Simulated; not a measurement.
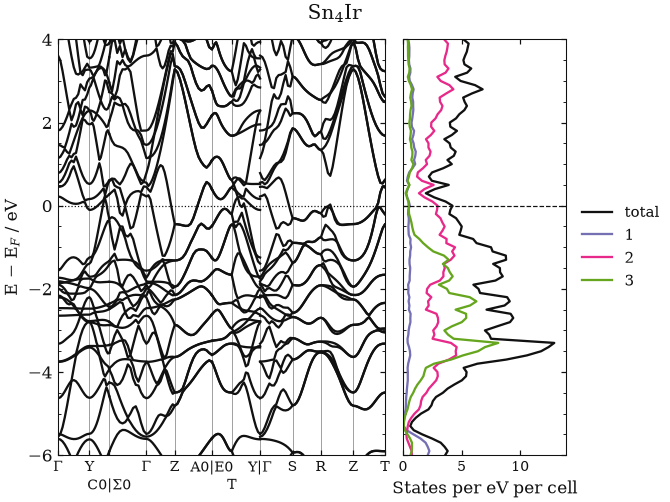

Band structure and density of states. Energies are counted from the Fermi level. The partial curves are projected on Löwdin-orthogonalised atomic shells.

Calculation on Sn₄Ir, space group Ccce, 10 atoms in the cell.

Computed with an electronic-structure code: DFT r2SCAN, scalar-relativistic, plane waves, PAW, no spin polarisation, 8×8×6 k mesh, 500 eV cutoff, Gaussian smearing of 0.1 eV.

Q: The numbered curves are projections. Which is which? The candidates: Ir 5d, Sn 5p, Sn 5s.

A: 1 is Sn 5s; 2 is Sn 5p; 3 is Ir 5d.

Q: Metal, semiconductor or insulator?

A: A metal: 3 bands cross the Fermi level along this path.

Spin-orbit coupling is left out, which matters for Ir.

Timing: the r2SCAN single point behind this (10 atoms in its input) took 3.1 min of wall time on 4 threads of AMD EPYC 7R43 (Zen 3), with a peak memory of 3.5 GiB. The host was shared, so the time is rough. The program was a development build.
